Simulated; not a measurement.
**O_i (8-fold void) in SiO2 (P3_221), charge −1**

Wanted: the geometry of O_i (8-fold void) at charge −1 in SiO2 (P3_221), and the states that it brings. We take a cell of 72 host atoms with 1 O put in.

Main program and level: unnamed code; plane-wave PAW DFT, PBEsol; relaxation and single points of a defect supercell at fixed charge in a uniform background.

### 1. Starting point

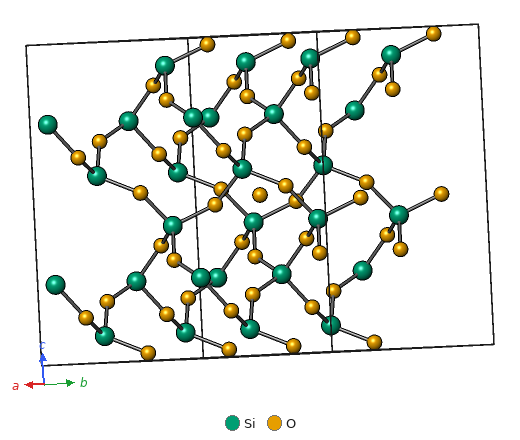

The starting structure, seen slightly off an axis (silicon teal, oxygen orange). Some periodic images of atoms are drawn too.

The cell holds 73 atoms: 24 Si and 49 O. Its edges and angles: a = 9.896 Å, b = 9.896 Å, c = 10.882 Å, α = 90.0°, β = 90.0°, γ = 120.0°. It derives from SiO2 (space group P3_221). Nearest the centre at fractional (1.000, 0.174, 0.417): O73 at 0.00 Å, O53 at 2.28 Å, O4 at 2.28 Å, O59 at 2.28 Å, O7 at 2.28 Å, O15 at 2.39 Å, O45 at 2.39 Å, Si11 at 2.48 Å. The cell carries charge −1.

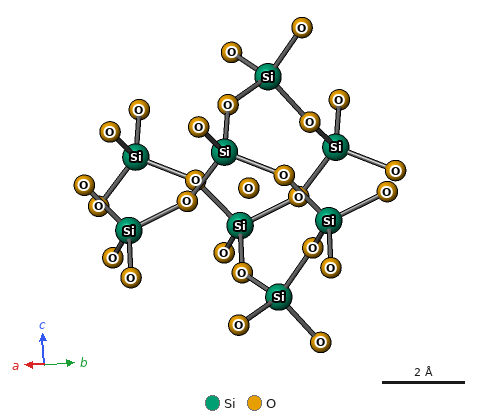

The atoms within 5 Å of the centre.

As a file:

```xyz
73
Lattice="9.8960 0.0000 0.0000 -4.9480 8.5702 0.0000 0.0000 0.0000 10.8825" Properties=species:S:1:pos:R:3 pbc="T T T"
Si   -1.1637    2.0156    1.8137
Si    1.3103    2.2695    0.0000
Si    2.3274    0.0000    3.6275
O    -1.0931    3.1412    2.9807
O     0.7930    3.6611    4.7945
O     0.3002    1.7678    1.1670
O     1.3809    1.1438    4.2742
O     2.7742    2.5173    0.6467
O     3.2670    0.6239    2.4605
Si   -1.1637    2.0156    7.2550
Si    1.3103    2.2695    5.4412
Si    2.3274    0.0000    9.0687
O    -1.0931    3.1412    8.4220
O     0.7930    3.6611   10.2357
O     0.3002    1.7678    6.6082
O     1.3809    1.1438    9.7155
O     2.7742    2.5173    6.0880
O     3.2670    0.6239    7.9017
Si   -3.6377    6.3007    1.8137
Si   -1.1637    6.5546    0.0000
Si   -0.1466    4.2851    3.6275
O    -3.5671    7.4263    2.9807
O    -1.6810    7.9462    4.7945
O    -2.1738    6.0529    1.1670
O    -1.0931    5.4289    4.2742
O     0.3002    6.8024    0.6467
O     0.7930    4.9090    2.4605
Si   -3.6377    6.3007    7.2550
Si   -1.1637    6.5546    5.4412
Si   -0.1466    4.2851    9.0687
O    -3.5671    7.4263    8.4220
O    -1.6810    7.9462   10.2357
O    -2.1738    6.0529    6.6082
O    -1.0931    5.4289    9.7155
O     0.3002    6.8024    6.0880
O     0.7930    4.9090    7.9017
Si    3.7843    2.0156    1.8137
Si    6.2583    2.2695    0.0000
Si    7.2754    0.0000    3.6275
O     3.8549    3.1412    2.9807
O     5.7410    3.6611    4.7945
O     5.2481    1.7678    1.1670
O     6.3288    1.1438    4.2742
O     7.7221    2.5173    0.6467
O     8.2149    0.6239    2.4605
Si    3.7843    2.0156    7.2550
Si    6.2583    2.2695    5.4412
Si    7.2754    0.0000    9.0687
O     3.8549    3.1412    8.4220
O     5.7410    3.6611   10.2357
O     5.2481    1.7678    6.6082
O     6.3288    1.1438    9.7155
O     7.7221    2.5173    6.0880
O     8.2149    0.6239    7.9017
Si    1.3103    6.3007    1.8137
Si    3.7843    6.5546    0.0000
Si    4.8014    4.2851    3.6275
O     1.3809    7.4263    2.9807
O     3.2670    7.9462    4.7945
O     2.7742    6.0529    1.1670
O     3.8549    5.4289    4.2742
O     5.2481    6.8024    0.6467
O     5.7410    4.9090    2.4605
Si    1.3103    6.3007    7.2550
Si    3.7843    6.5546    5.4412
Si    4.8014    4.2851    9.0687
O     1.3809    7.4263    8.4220
O     3.2670    7.9462   10.2357
O     2.7742    6.0529    6.6082
O     3.8549    5.4289    9.7155
O     5.2481    6.8024    6.0880
O     5.7410    4.9090    7.9017
O     9.0362    1.4891    4.5344
```

Known beforehand: the electronic dielectric constant, (2.49, 2.49, 2.52), and the static one, (4.62, 4.62, 4.85), from a response run on this crystal (DFPT, PBEsol) at that run's own cell.

The cell's shortest repeat is 9.9 Å.

Spin is on, and the cell's moment is fixed at 1 μB.

### 2. Relaxing the atoms, PBEsol

Each atom starts 0.05 Å or so off its site in a random direction: a symmetric start keeps its symmetry, and would miss off-centre moves and Jahn–Teller distortions. Forces are taken at one point at (¼, ¼, ¼). The cell holds 1 electron more than the neutral one, with a uniform background that keeps it neutral on the whole. The electron count is odd, so at least one spin is unpaired; this run locks the moment at 1 μB.

File qm1_M1.relax/input.yaml:

```yaml
crystal:
  lattice:
    - [4.94798667, 0.0, 0.0]
    - [-2.47399333, 4.28508215, 0.0]
    - [0.0, 0.0, 5.44123921]
  atoms:
    - { symbol: Si, position: [0.0, 0.47037431, 0.33333333] }
    - { symbol: Si, position: [0.52962569, 0.52962569, 0.0] }
    - { symbol: Si, position: [0.47037431, 0.0, 0.66666667] }
    - { symbol: O, position: [0.1456078, 0.73306497, 0.54780649] }
    - { symbol: O, position: [0.58745717, 0.8543922, 0.88113982] }
    - { symbol: O, position: [0.26693503, 0.41254283, 0.21447315] }
    - { symbol: O, position: [0.41254283, 0.26693503, 0.78552685] }
    - { symbol: O, position: [0.8543922, 0.58745717, 0.11886018] }
    - { symbol: O, position: [0.73306497, 0.1456078, 0.45219351] }
  supercell: [2, 2, 2]
  defects:
    - { interstitial: { symbol: O, position: [1.0, 0.173757, 0.416667] } }
total_charge: -1
basis:
  ecutwfc: 420
  xc_grid: 2
hamiltonian:
  xc: pbesol
kpoints:
  mp_grid: { grid: [1, 1, 1], shift: [0.25, 0.25, 0.25] }
magnetization:
  spin_polarized: true
  initial_magnetization: 1
  spin_locking: { lock_magnetization: hard }
scf:
  occupations: { method: fixed }
  max_iter: 80
output:
  forces: true
  charged_corrections: { epsilon: [2.49, 2.49, 2.52], static_epsilon: [4.62, 4.62, 4.85] }
relax:
  f_tol: 0.02
  max_steps: 80
  random_displacement: { amplitude: 0.05, seed: 794 }
checkpoint:
  write: "../qm1_M1.relax.run"
  compress: false
  write_wavefunctions: true
  write_every: 100000
```

Launch:

```
$ dft run input.yaml --threads 8 --pin off --max-ram 22609MiB --backend cpu --events-out ev --progress --plain --runs-dir out
```

Numbers of over 12 decimals in the logs are rounded to 6 here.

Output:

```text
[... repeated set-up lines and file paths are left out, and long positions are rounded to six places ...]
Engine: dft, aarch64-unknown-linux-gnu
Pseudopotentials: kind: paw
Pseudopotential: Si, paw, valence charge 4, recommended cutoff 420 eV (normal), Si.paw
Pseudopotential: O, paw, valence charge 6, recommended cutoff 420 eV (normal), O.paw
Functional definition: PBEsol
  exchange = pbesol_x
  correlation = pbesol_c
Crystal: 73 atoms, lattice volume = 922.944 Å³
Basis set: ecut = 420 eV, 18049 PW (Γ), exchange–correlation on 144×144×150 points (8 copies of the dense FFT grid, shifted against one another)
Bands: 269, of which v1, the nominal top of the filled ones, is band 196 counted from 1 (195 counted from 0)
Symmetry: 1 space group operations
k-points: 1
Non-local potential: Si, projectors of the file, l = 0: 2, l = 1: 2, l = 2: 2
Non-local potential: O, projectors of the file, l = 0: 2, l = 1: 2, l = 2: 1
PAW form: soft (Blöchl's): semilocal exchange-correlation on the pseudo side does not see the compensation charge
PAW frozen core: Si, regenerated for the run's functional, and the local potential with it (the file was generated under x = pbe(κ = 0.804, μ = 0.219515), c = pbe(β = 0.066725))
PAW frozen core: O, regenerated for the run's functional, and the local potential with it (the file was generated under x = pbe(κ = 0.804, μ = 0.219515), c = pbe(β = 0.066725))
PAW one-centre angular grid: Si, 110 points (default); XC on 64 Gauss nodes
PAW one-centre angular grid: O, 110 points (default); XC on 64 Gauss nodes
Initial density: superposition of atomic densities (chi_scale 0.1, normalization cell, long waves kept (reshape's long-wave potential 0.20 eV rms))
Starting moments: Σ|m| = 1 μB on 73 of 73 sites
Initial wavefunctions: pseudopotential atomic-orbital guess
Functional: x = pbesol(κ = 0.804, μ = 0.123457), c = pbesol(β = 0.046)
SCF iter   1: F=—  HF=-42497.443684 eV  |F-HF|=—  |Δ(HF+E_count)|=         —  Δρ=6.03e-2 (↑5.86e-2 ↓6.03e-2)  dr2=1.16e2  dr2_m=1.13e0  M=1.000 μB ∫|m|=1.049 μB  β_m=0.30  ethr=3.10e-3  ⟨swp⟩=4.0  Hψ=1908  notcnv=0  defer=138
preconditioner: auto → Resta (q_TF=auto, 2.364 Å⁻¹)  ε∞=2.9  [insulator: Δε(μ)=0.114 eV  Ē_g=17.651 eV  n_scr=212 (ndim 8)  ℏωp=24.2 eV  f_vac=0.006  ε∞_Penn≈2.9]
spin=Collinear: Resta preconditioning applied to the charge; magnetization (m = ρ↑ − ρ↓) channel mixes plain (no charge-response kernel on spin).
SCF iter   2: F=—  HF=-42470.134768 eV  |F-HF|=—  |Δ(HF+E_count)|=    2.73e1  Δρ=3.01e-2 (↑2.86e-2 ↓3.01e-2)  dr2=2.62e1  dr2_m=5.69e-1  M=1.000 μB ∫|m|=1.046 μB  β_m=0.42  ethr=3.10e-3  ⟨swp⟩=2.5  Hψ=953  notcnv=0  defer=143
SCF iter   3: F=—  HF=-42464.378944 eV  |F-HF|=—  |Δ(HF+E_count)|=    5.76e0  Δρ=1.33e-2 (↑1.26e-2 ↓1.33e-2)  dr2=2.68e0  dr2_m=1.20e-1  M=1.000 μB ∫|m|=1.065 μB  β_m=0.68  ethr=3.10e-3  ⟨swp⟩=2.5  Hψ=798  notcnv=0  defer=143
SCF iter   4: F=—  HF=-42464.373566 eV  |F-HF|=—  |Δ(HF+E_count)|=   5.38e-3  Δρ=2.14e-3 (↑2.14e-3 ↓1.58e-3)  dr2=1.21e-1  dr2_m=1.90e-3  M=1.000 μB ∫|m|=1.091 μB  β_m=0.63  ethr=6.84e-4  ⟨swp⟩=2.0  Hψ=853  notcnv=0  defer=143
SCF iter   5: F=—  HF=-42464.380954 eV  |F-HF|=—  |Δ(HF+E_count)|=   7.39e-3  Δρ=1.03e-3 (↑6.61e-4 ↓1.03e-3)  dr2=2.07e-2  dr2_m=1.05e-3  M=1.000 μB ∫|m|=1.106 μB  β_m=0.74  ethr=3.10e-5  ⟨swp⟩=3.5  Hψ=783  notcnv=0  defer=143
SCF iter   6: F=—  HF=-42464.399053 eV  |F-HF|=—  |Δ(HF+E_count)|=   1.81e-2  Δρ=4.80e-4 (↑3.17e-4 ↓4.80e-4)  dr2=3.26e-3  dr2_m=4.16e-4  M=1.000 μB ∫|m|=1.106 μB  β_m=0.87  ethr=5.30e-6  ⟨swp⟩=3.0  Hψ=781  notcnv=0  defer=143
SCF iter   7: F=—  HF=-42464.402842 eV  |F-HF|=—  |Δ(HF+E_count)|=   3.79e-3  Δρ=4.02e-4 (↑2.39e-4 ↓4.02e-4)  dr2=1.77e-3  dr2_m=2.70e-4  M=1.000 μB ∫|m|=1.108 μB  β_m=0.78  ethr=8.34e-7  ⟨swp⟩=3.0  Hψ=773  notcnv=0  defer=143
SCF iter   8: F=—  HF=-42464.402794 eV  |F-HF|=—  |Δ(HF+E_count)|=   4.79e-5  Δρ=2.75e-4 (↑5.59e-5 ↓2.75e-4)  dr2=2.40e-4  dr2_m=1.91e-4  M=1.000 μB ∫|m|=1.107 μB  β_m=0.89  ethr=4.52e-7  ⟨swp⟩=2.0  Hψ=735  notcnv=0  defer=143
SCF iter   9: F=—  HF=-42464.403079 eV  |F-HF|=—  |Δ(HF+E_count)|=   2.85e-4  Δρ=1.58e-4 (↑4.89e-5 ↓1.58e-4)  dr2=1.18e-4  dr2_m=6.02e-5  M=1.000 μB ∫|m|=1.107 μB  β_m=0.95  ethr=6.14e-8  ⟨swp⟩=3.0  Hψ=745  notcnv=0  defer=143
SCF iter  10: F=—  HF=-42464.403223 eV  |F-HF|=—  |Δ(HF+E_count)|=   1.45e-4  Δρ=9.03e-5 (↑7.11e-5 ↓9.03e-5)  dr2=1.38e-4  dr2_m=8.60e-6  M=1.000 μB ∫|m|=1.107 μB  β_m=0.82  ethr=3.03e-8  ⟨swp⟩=3.0  Hψ=1010  notcnv=0  defer=143
SCF iter  11: F=—  HF=-42464.403218 eV  |F-HF|=—  |Δ(HF+E_count)|=   5.48e-6  Δρ=2.86e-5 (↑1.44e-5 ↓2.86e-5)  dr2=7.69e-6  dr2_m=1.70e-6  M=1.000 μB ∫|m|=1.107 μB  β_m=0.91  ethr=2.56e-9  ⟨swp⟩=3.0  Hψ=1830  notcnv=0
SCF iter  12: F=-42464.403234 eV  HF=-42464.403235 eV  |F-HF|=6.44e-7  |Δ(HF+E_count)|=   1.70e-5  Δρ=7.95e-6 (↑6.94e-6 ↓7.95e-6)  dr2=1.31e-6  dr2_m=3.75e-8  M=1.000 μB ∫|m|=1.107 μB  ethr=1.97e-9  ⟨swp⟩=4.5  Hψ=1299  notcnv=0
SCF 1 converged in 12 iterations: F = -42464.403234 eV  dr2 = 1.31e-6
  greatest PAW one-centre occupation: 0.884 electrons in one spin orbital (limit 2), on the O atom at site 72 (counted from 0), in its partial waves of l = 0
relax step   1: F+E_penalty+E_count = -42464.40323428 eV  Δ(F+E_penalty+E_count) = +0.000e0 eV  max|allowed force component| = 4.724e0 eV/Å  Δτ_max = 0.0000 Å  (12 SCF iters, dr2 threshold 1.00e-5 eV, accepted)
[... the SCF cycles and remarks between the steps are left out from here to the last step ...]
relax step   2: F+E_penalty+E_count = -42466.67415990 eV  Δ(F+E_penalty+E_count) = -2.271e0 eV  max|allowed force component| = 3.830e0 eV/Å  Δτ_max = 0.1017 Å  (8 SCF iters, dr2 threshold 1.00e-4 eV, accepted)
relax step   3: F+E_penalty+E_count = -42468.77041646 eV  Δ(F+E_penalty+E_count) = -2.096e0 eV  max|allowed force component| = 8.784e-1 eV/Å  Δτ_max = 0.1935 Å  (8 SCF iters, dr2 threshold 1.00e-4 eV, accepted)
relax step   4: F+E_penalty+E_count = -42469.25460317 eV  Δ(F+E_penalty+E_count) = -4.842e-1 eV  max|allowed force component| = 5.144e-1 eV/Å  Δτ_max = 0.2000 Å  (9 SCF iters, dr2 threshold 4.82e-5 eV, accepted)
relax step   5: F+E_penalty+E_count = -42469.43485593 eV  Δ(F+E_penalty+E_count) = -1.803e-1 eV  max|allowed force component| = 7.950e-1 eV/Å  Δτ_max = 0.0997 Å  (9 SCF iters, dr2 threshold 1.65e-5 eV, accepted)
relax step   6: F+E_penalty+E_count = -42469.46989276 eV  Δ(F+E_penalty+E_count) = -3.504e-2 eV  max|allowed force component| = 1.212e0 eV/Å  Δτ_max = 0.1264 Å  (7 SCF iters, dr2 threshold 1.00e-4 eV, accepted)
[...]
relax step  17: F+E_penalty+E_count = -42470.14770638 eV  Δ(F+E_penalty+E_count) = -7.726e-2 eV  max|allowed force component| = 7.049e-1 eV/Å  Δτ_max = 0.1954 Å  (7 SCF iters, dr2 threshold 1.00e-4 eV, accepted)
relax step  18: F+E_penalty+E_count = -42470.24691264 eV  Δ(F+E_penalty+E_count) = -9.921e-2 eV  max|allowed force component| = 5.760e-1 eV/Å  Δτ_max = 0.2000 Å  (7 SCF iters, dr2 threshold 1.00e-4 eV, accepted)
relax step  19: F+E_penalty+E_count = -42470.29241039 eV  Δ(F+E_penalty+E_count) = -4.550e-2 eV  max|allowed force component| = 2.043e-1 eV/Å  Δτ_max = 0.1385 Å  (6 SCF iters, dr2 threshold 1.00e-4 eV, accepted)
relax step  20: F+E_penalty+E_count = -42470.29461540 eV  Δ(F+E_penalty+E_count) = -2.205e-3 eV  max|allowed force component| = 1.744e-1 eV/Å  Δτ_max = 0.1058 Å  (7 SCF iters, dr2 threshold 5.26e-6 eV, accepted)
relax step  21: F+E_penalty+E_count = -42470.29789061 eV  Δ(F+E_penalty+E_count) = -3.275e-3 eV  max|allowed force component| = 5.195e-2 eV/Å  Δτ_max = 0.0700 Å  (6 SCF iters, dr2 threshold 3.83e-6 eV, accepted)
SCF iter   1: F=—  HF=-42470.300178 eV  |F-HF|=—  |Δ(HF+E_count)|=         —  Δρ=5.88e-4 (↑4.19e-4 ↓5.88e-4)  dr2=3.00e-3  dr2_m=7.86e-4  M=1.000 μB ∫|m|=1.102 μB  β_m=0.30  ethr=7.45e-6  ⟨swp⟩=5.0  Hψ=1069  notcnv=0  defer=143
SCF iter   2: F=—  HF=-42470.300106 eV  |F-HF|=—  |Δ(HF+E_count)|=   7.15e-5  Δρ=4.22e-4 (↑3.08e-4 ↓4.22e-4)  dr2=1.61e-3  dr2_m=4.20e-4  M=1.000 μB ∫|m|=1.102 μB  β_m=0.65  ethr=7.66e-7  ⟨swp⟩=1.5  Hψ=555  notcnv=0  defer=143
SCF iter   3: F=—  HF=-42470.300043 eV  |F-HF|=—  |Δ(HF+E_count)|=   6.31e-5  Δρ=9.22e-5 (↑6.53e-5 ↓9.22e-5)  dr2=1.75e-4  dr2_m=4.59e-6  M=1.000 μB ∫|m|=1.102 μB  β_m=0.53  ethr=4.13e-7  ⟨swp⟩=2.0  Hψ=748  notcnv=0  defer=138
SCF iter   4: F=—  HF=-42470.300008 eV  |F-HF|=—  |Δ(HF+E_count)|=   3.49e-5  Δρ=2.89e-5 (↑2.67e-5 ↓2.89e-5)  dr2=1.68e-5  dr2_m=3.07e-7  M=1.000 μB ∫|m|=1.102 μB  β_m=0.75  ethr=4.47e-8  ⟨swp⟩=2.0  Hψ=705  notcnv=0  defer=138
SCF iter   5: F=—  HF=-42470.298840 eV  |F-HF|=—  |Δ(HF+E_count)|=   1.17e-3  Δρ=1.55e-5 (↑1.23e-5 ↓1.55e-5)  dr2=5.41e-6  dr2_m=1.41e-7  M=1.000 μB ∫|m|=1.102 μB  β_m=0.73  ethr=4.28e-9  ⟨swp⟩=2.0  Hψ=706  notcnv=0  defer=138
SCF iter   6: F=—  HF=-42470.298840 eV  |F-HF|=—  |Δ(HF+E_count)|=   1.67e-7  Δρ=4.97e-6 (↑4.59e-6 ↓4.97e-6)  dr2=6.05e-7  dr2_m=6.44e-9  M=1.000 μB ∫|m|=1.102 μB  β_m=0.69  ethr=1.38e-9  ⟨swp⟩=2.5  Hψ=744  notcnv=0  defer=138
SCF iter   7: F=-42470.298840 eV  HF=-42470.298840 eV  |F-HF|=3.78e-9  |Δ(HF+E_count)|=   7.33e-8  Δρ=1.88e-6 (↑1.80e-6 ↓1.88e-6)  dr2=9.44e-8  dr2_m=9.89e-10  M=1.000 μB ∫|m|=1.102 μB  ethr=2.56e-11  ⟨swp⟩=2.0  Hψ=1642  notcnv=0
SCF 22 converged in 7 iterations: F = -42470.298840 eV  dr2 = 9.44e-8
relax step  22: F+E_penalty+E_count = -42470.29884022 eV  Δ(F+E_penalty+E_count) = -9.496e-4 eV  max|allowed force component| = 1.807e-2 eV/Å  Δτ_max = 0.0126 Å  (7 SCF iters, accepted)
NSCF: frozen V_eff on 1 k-points
the band table was solved once a step of the walk had ended and its energy, with any forces and stress, was formed, with the checks that follow a solve (2901 applications of the Hamiltonian). They found nothing against the state; [...]
SCF converged after 7 iterations
Stability checked in part: among states of this total moment the steps that led to this state did not find it unstable. No probe was made; neither looks for a lower state of another moment (fixed_total_moment; see scf.lower_state_search)
Magnetization: 1.0000 μB (196.0000 up, 195.0000 down)
Absolute magnetization: 1.1035 μB (∫|ρ↑−ρ↓|, with the PAW one-centre terms)
Spin contamination: 0.0032 ħ² per cell (⟨S²⟩ above its minimum at these occupations)
Per-site moments (μB) at R_I (Å): [(-0.00212556, 0.683155), (-7.0409141932961e-5, 0.661861), (3.4385733571369987e-5, 0.665274), [... 70 left out ...]
Free energy (F): -42470.298840 eV
Harris-Foulkes:  -42470.298840 eV  (|F-HF|=3.78e-9)
Internal energy: -42470.298840 eV  (E = F + TS)
E sigma→0 (E₀):  -42470.298840 eV
Fermi energy:    3.354252 (↑ 3.354252, ↓ 3.076826) eV
--- Per-component energies (eV) ---
  E_band       = -1695.349717
  E_kinetic    = 9807.590880
  E_local      = -23995.522085  (includes V_loc(G=0)·N_el)
  E_nonlocal   = 2953.068028
  E_hartree    = 8581.487951
  E_xc         = -4917.982062
  E_vxc        = -5752.098848  (∫ρ·V_xc dr)
  E_paw        = -19493.159753  (= ΣΔE_a)
  E_vpaw       = -1871.488971  (= ΣTr[D̂ρ^β])
  E_aug_tail   = 0.126696  (compensation charges beyond the density's cutoff)
  E_ewald      = -15408.395058
  E_core_change = 2.486563  (= ΣΔE_core)
  E_smearing   = -0.000000  (= −TS)
  E_closure    = 0.000000  (closes the sum)
  E_deformation_potential = -11.802315  (in the stress; not in F)
  Σ components = -42470.298840   (vs F -42470.298840, Δ=0.00e0)
--- Forces (eV/Å), atoms counted from 1 ---
  atom   1  Si    -0.01807042    -0.00459662     0.01226963
  atom   2  Si     0.00034872     0.00180884     0.00495083
  [... 1 atom left out ...]
  atom   4  O      0.00066085    -0.00432743    -0.00181637
  atom   5  O      0.00507402    -0.00528308     0.00562389
  [... 1 atom left out ...]
  atom   7  O     -0.00142369     0.00266793     0.00252920
  [... 3 atoms left out ...]
  atom  11  Si    -0.00373730     0.00467885    -0.00624935
  [... 3 atoms left out ...]
  atom  15  O      0.00289632     0.00028967    -0.00034750
  [... 23 atoms left out ...]
  atom  39  Si     0.00623574     0.00794415    -0.00166020
  [... 5 atoms left out ...]
  atom  45  O      0.00132649    -0.00242007    -0.00170683
  [... 7 atoms left out ...]
  atom  53  O      0.00502570    -0.00054173     0.00338534
  [... 5 atoms left out ...]
  atom  59  O     -0.00045457    -0.00648870     0.00265929
  [... 13 atoms left out ...]
  atom  73  O     -0.00112151    -0.00205744    -0.00233111
  max |Σ_I F_I| component: 5.19e-5 eV/Å
--- Charged-cell corrections in eV (Makov–Payne, q = -1.000 e, ε = [4.620, 4.620, 4.850]) ---
  F (periodic)     = -42470.298840  (uncorrected; the corrections below are reported, never added to it)
  E_corr1          = +0.447357  (monopole, q²α_M/2ε̄L, of the cell on which ε is isotropic)
  F Makov-Payne    = -42469.851484  (F + E_corr1; no measured alignment; for a localised charge, not one spread in a band: unchecked)
  no potential alignment in this run, which stands beside a crystal: run the host's input off dft write-host-input, and read the two finished runs by dft place-levels (neither reads a slab, a wire or a sheet, whose cell leaves a vacuum)
--- Band table (eV) ---
  k-point 0 ↑: bands = ["-16.7852", "-16.6565", "-16.6158", "-16.5582", [... 261 left out ...] "14.1718", "14.2254", "14.2594", "14.2917"]
  k-point 0 ↓: bands = ["-16.7765", "-16.6553", "-16.5870", "-16.5562", [... 261 left out ...] "14.1788", "14.2312", "14.2689", "14.3011"]
--- Relaxed structure (22 steps of the walk, 21 accepted, 0 SCFs on fresh bases) ---
  F+E_penalty+E_count = -42470.29884022 eV   max|allowed force component| = 1.807e-2 eV/Å
  atoms:
    - { symbol: Si, position: [-0.021469, 0.218578, 0.173152] }
    - { symbol: Si, position: [0.251517, 0.258798, 0.006695] }
    [... 1 atom left out ...]
    - { symbol: O, position: [0.063692, 0.366983, 0.271177] }
    - { symbol: O, position: [0.289321, 0.422028, 0.435839] }
    [... 1 atom left out ...]
    - { symbol: O, position: [0.217953, 0.130720, 0.399537] }
    [... 3 atoms left out ...]
    - { symbol: Si, position: [0.266259, 0.265749, 0.501576] }
    [... 3 atoms left out ...]
    - { symbol: O, position: [0.133141, 0.208286, 0.607474] }
    [... 23 atoms left out ...]
    - { symbol: Si, position: [0.747876, 0.004615, 0.331549] }
    [... 5 atoms left out ...]
    - { symbol: O, position: [0.783798, 0.084965, 0.177763] }
    [... 7 atoms left out ...]
    - { symbol: O, position: [0.926186, 0.296755, 0.562701] }
    [... 5 atoms left out ...]
    - { symbol: O, position: [0.770234, 0.925376, 0.462076] }
    [... 13 atoms left out ...]
    - { symbol: O, position: [-0.063016, 0.069973, 0.289583] }
```

Elapsed: 7.4 min, on 8 threads of Arm Neoverse V2, shared host; peak memory 2.8 GiB.

(Continued in part 2 of 2.)

[Logs are printed without paths, hosts, clocks, repeated set-up lines and the standing remarks that a program may print on its own settings, such as how far it seeks lower states.]

[Hosts, paths, dates, database ids (printed as entryN), source tags and the programs' standing remarks are cut or masked in the printed files.]

[A defect's name tells the site on which it was built; relaxed atoms can leave that site.]

[For some hosts the program warned that the k-mesh of the response run may be too coarse for force constants and the static dielectric constant; such warnings are not shown here.]
